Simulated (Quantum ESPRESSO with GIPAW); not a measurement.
# Why O(2) and O(1) differ in the NMR of HfO₂

HfO₂ in the orthorhombic space group Pca2₁. The magnetic shielding tensors come from a GIPAW calculation (PBEsol, Quantum ESPRESSO), after the atoms had been relaxed in the given cell. The method adds up four parts: the currents of the core electrons, of the valence electrons as smooth waves, and two corrections for what these waves miss close to the nucleus, one diamagnetic and one paramagnetic.

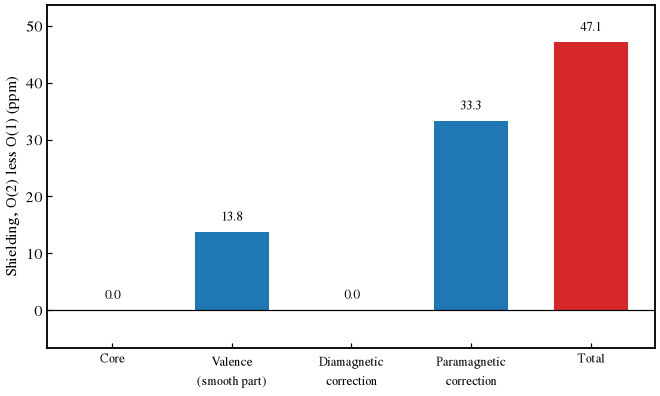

| site | neighbours | core | valence | diamagnetic corr. | paramagnetic corr. | shielding (ppm) |
| --- | --- | --- | --- | --- | --- | --- |
| O(1) | three Hf at 2.02 to 2.13 Å | 270.5 | −39.2 | 17.7 | −367.4 | −118.3 |
| O(2) | four Hf at 2.10 to 2.27 Å | 270.5 | −25.4 | 17.8 | −334.1 | −71.2 |

O(2) is shielded by 47.1 ppm more than O(1). Most of this, 33.3 ppm, comes from the paramagnetic correction. The core part is that of the free atom and so the same on both. The paramagnetic part depends on how easily the field mixes filled with empty states around the atom, which is where neighbours and bonds tell. Spin–orbit coupling, which Hf would call for, is left out.

Wall times in the study that this comes from, which may hold more runs than are used here (PBEsol, HfO2, 12 atoms, k-mesh 4×4×4, cutoff 55 Ry), all on 4 MPI ranks of Arm Neoverse V2, shared host:

| program | run | wall time |
| --- | --- | --- |
| Quantum ESPRESSO's pw.x | SCF | 98 s |
| Quantum ESPRESSO's gipaw.x | NMR shieldings | 8.6 min |

Each time is that of one step. Some steps read the files of earlier runs, which need not all be listed here.

[This study's Quantum ESPRESSO runs used a patched development version (8.0dev).]
